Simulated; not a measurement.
**CH₄BBrO: trial inputs and their diagnosis**

Aim: try 3 inputs for CH₄BBrO as typed, read how each ends, and find what has to change.

Computed with an electronic-structure code, Gaussian basis. Level: the settings change from run to run.

### 1 The geometry

An earlier PBE0-D4/def2-TZVP relaxation fixed the geometry.

8 atoms, charge 0, spin multiplicity 1.

Atoms are counted from 1 here; the program's logs count them from 0.

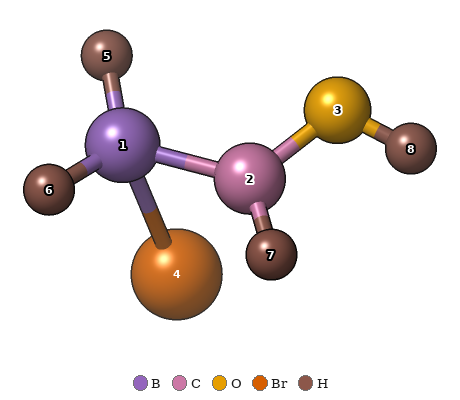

The geometry (boron purple, carbon pink, oxygen amber, bromine orange, hydrogen brown); atoms are numbered from 1 in the order of the file.

### 2 Attempt 1

File in.yaml:

```yaml
crystal:
  periodic: [false, false, false]
  atoms:
    - {symbol: B, position_ang: [0.005972, 1.143541, -0.172254]}
    - {symbol: C, position_ang: [0.313467, -0.245707, 0.089249]}
    - {symbol: O, position_ang: [1.239066, -0.786953, 0.101764]}
    - {symbol: Br, position_ang: [-1.425752, -0.369558, -1.072406]}
    - {symbol: H, position_ang: [0.650392, 1.671908, -0.897745]}
    - {symbol: H, position_ang: [-0.707844, 1.687034, 0.302398]}
    - {symbol: H, position_ang: [-0.731393, -0.838844, 1.210459]}
    - {symbol: H, position_ang: [1.263581, -1.439614, 0.635448]}
basis:
  gaussian: {orbitals: cc-pVTZ-DK}
hamiltonian: {xc: {name: SPW92}}
relax: {f_tol: 0.0001, max_steps: 3}
```

Run with:

```
$ dft run in.yaml --threads 2 --pin off --events-out ev --progress --plain --max-ram 4352MiB
```

The log of the run:

```text
Functional definition: SPW92
  name "SPW92"
  cite "Dirac, Proc. Camb. Phil. Soc. 26, 376 (1930) doi:10.1017/S0305004100016108"
  cite "Slater, Phys. Rev. 81, 385 (1951) doi:10.1103/PhysRev.81.385"
  cite "Perdew & Wang, Phys. Rev. B 45, 13244 (1992) doi:10.1103/PhysRevB.45.13244"
  exchange = slater_x
  correlation = pw_c
1162 factors; their error is unknown
mean field evaluation 1: about -74590.0814 eV, gradient 9.2e1 eV
mean field evaluation 2: about -74530.9308 eV, gradient 1.7e2 eV
mean field evaluation 4: about -74607.9202 eV, gradient 1.9e1 eV
mean field evaluation 8: about -74608.6300 eV, gradient 1.2e-1 eV
mean field evaluation 16: about -74608.6092 eV, gradient 5.5e-3 eV
mean field -74608.60919932 eV, -2741.8158165435 hartree, gradient 1.1e-5 eV, S^2 0.000000; 0 other end points of the search recorded, 0 dependent functions left out
the calculation of the forces begins
reference -74608.60923225 eV, -2741.8158177535 hartree; 29, 29 occupied and 160, 160 virtual orbitals, 1162 factors
relax step   1: F+E_penalty+E_count = -74608.60919932 eV  Δ(F+E_penalty+E_count) = +0.000e0 eV  max|allowed force component| = 2.215e1 eV/Å  Δτ_max = 0.0000 Å  (32 SCF iters, accepted)
these checks for a lower state are left out or cut short: starts, cluster_reference, orbital_swaps, neighbouring_geometries, increment
1162 factors; their error is unknown
mean field -74613.75004773 eV, -2742.0047392380 hartree, gradient 1.8e-5 eV, S^2 0.000000; 0 other end points of the search recorded, 0 dependent functions left out
the calculation of the forces begins
reference -74613.75008222 eV, -2742.0047405052 hartree; 29, 29 occupied and 160, 160 virtual orbitals, 1162 factors
relax step   2: F+E_penalty+E_count = -74613.75004773 eV  Δ(F+E_penalty+E_count) = -5.141e0 eV  max|allowed force component| = 5.303e0 eV/Å  Δτ_max = 0.1929 Å  (36 SCF iters, accepted)
these checks for a lower state are left out or cut short: starts, cluster_reference, orbital_swaps, neighbouring_geometries, increment
1162 factors; their error is unknown
mean field evaluation 32: about -74614.2486 eV, gradient 5.0e-3 eV
mean field -74614.22839138 eV, -2742.0223180426 hartree, gradient 1.7e-5 eV, S^2 0.000000; 0 other end points of the search recorded, 0 dependent functions left out
the calculation of the forces begins
reference -74614.22842550 eV, -2742.0223192965 hartree; 29, 29 occupied and 160, 160 virtual orbitals, 1162 factors
relax step   3: F+E_penalty+E_count = -74614.22839138 eV  Δ(F+E_penalty+E_count) = -4.783e-1 eV  max|allowed force component| = 4.845e0 eV/Å  Δτ_max = 0.1979 Å  (38 SCF iters, accepted)
Error: geometry relaxation did not converge after 3 steps: max|allowed force component| = 4.84e0 eV/Å (threshold 1.0e-4). Raise `relax.max_steps` over both its present limit and 3, loosen `relax.f_tol`, or start from a geometry closer to equilibrium. Where this run's directory can be resumed (`checkpoint.write`), a resume goes on for up to `relax.max_steps` more
```

Run time: 6 s. Hardware: 2 threads of Arm Neoverse V2, shared host.

Diagnosis: It stopped unconverged. The relaxation is allowed too few steps for its threshold. The start was also shaken off the relaxed geometry, so there is far to go. Its coordinates are also moved off the relaxed structure. To mend it, raise relax.max_steps.

### 3 Attempt 2

File in.yaml:

```yaml
crystal:
  periodic: [false, false, false]
  atoms:
    - {symbol: B, position_ang: [-0.224964, 1.050704, -0.240526]}
    - {symbol: C, position_ang: [0.124052, -0.325628, 0.380177]}
    - {symbol: O, position_ang: [1.258026, -0.944030, 0.121693]}
    - {symbol: Br, position_ang: [-1.385295, -0.461196, -1.293632]}
    - {symbol: H, position_ang: [0.563351, 1.523420, -1.000766]}
    - {symbol: H, position_ang: [-1.010722, 1.726130, 0.352782]}
    - {symbol: H, position_ang: [-0.492341, -0.783014, 1.154372]}
    - {symbol: H, position_ang: [1.259993, -1.843486, 0.470099]}
basis:
  gaussian: {orbitals: "6-31G*"}
magnetization: {spin_polarized: true, initial_magnetization: 4}
hamiltonian: {xc: {name: RPBE}}
accuracy: high
scf: {lower_state_search: full}
```

Launched as before.

The log of the run, shortened:

```text
Functional definition: RPBE
  name "RPBE"
  cite "Hammer, Hansen & Nørskov, Phys. Rev. B 59, 7413 (1999) doi:10.1103/PhysRevB.59.7413"
  cite "Perdew, Burke & Ernzerhof, Phys. Rev. Lett. 77, 3865 (1996) doi:10.1103/PhysRevLett.77.3865"
[...]
1842 factors; integrals over basis functions are off by at most 4.5e-9 eV
[...]
mean field -73848.22876278 eV, -2713.8723509049 hartree, gradient 7.8e-8 eV, S^2 6.004829; 14 other end points of the search recorded, 0 dependent functions left out
reference -73848.22876543 eV, -2713.8723510021 hartree; 31, 27 occupied and 57, 61 virtual orbitals, 1842 factors
Total energy: -73848.22876543 eV, -2713.8723510021 hartree
```

Wall time 21 s (2 threads of Arm Neoverse V2, shared host); peak memory 0.29 GiB.

What is wrong: It ended without an error, which proves nothing about the input. The spin is set far too high for this molecule. It asks for 4 unpaired electrons; the ground state has 0. Its energy belongs to an excited spin state, not the ground state. Cure: set initial_magnetization back to that of the ground state.

### 4 Attempt 3

File in.yaml:

```yaml
crystal:
  periodic: [false, false, false]
  atoms:
    - {symbol: B, position_ang: [-0.224964, 1.050704, -0.240526]}
    - {symbol: C, position_ang: [0.124052, -0.325628, 0.380177]}
    - {symbol: O, position_ang: [1.258026, -0.944030, 0.121693]}
    - {symbol: Br, position_ang: [-1.385295, -0.461196, -1.293632]}
    - {symbol: H, position_ang: [0.563351, 1.523420, -1.000766]}
    - {symbol: H, position_ang: [-1.010722, 1.726130, 0.352782]}
    - {symbol: H, position_ang: [-0.492341, -0.783014, 1.154372]}
    - {symbol: H, position_ang: [1.259993, -1.843486, 0.470099]}
basis:
  gaussian: {orbitals: pcseg-2}
hamiltonian: {xc: {name: HF}}
correlation: {method: mp2, frozen_orbitals: {B: 9}}
accuracy: high
output: {forces: true}
```

Same command.

The log of the run:

```text
Functional definition: HF
  name "HF"
  cite "Fock, Z. Phys. 61, 126 (1930) doi:10.1007/BF01340294"
  parent pbe
  exchange = exact_x
  correlation = 0
Error: "frozen_orbitals" has no count for C
```

Run time: 0.05 s. Hardware: 2 threads of Arm Neoverse V2, shared host.

Diagnosis: The program refused the input. Frozen orbitals are typed for one element alone, and the program wants a count for each. To mend it, leave frozen_orbitals out, or give every element a count that its core really has.

### 5 Summary

| attempt | level | ended | cause | time |
| --- | --- | --- | --- | --- |
| 1 | SPW92/cc-pVTZ-DK | not converged | the relaxation is allowed too few steps for its threshold | 6 s |
| 2 | RPBE/6-31G* | converged | the spin is set far too high for this molecule | 21 s |
| 3 | MP2/pcseg-2 | refused | frozen orbitals are typed for one element alone, and the program wants a count for each | 0.05 s |

**Reading.** 1 not converged, 1 converged, 1 refused. A refusal costs next to no computing time. The dangerous case is the input that converges on a wrong geometry, charge, spin, basis or grid: often only a look at the input shows it.
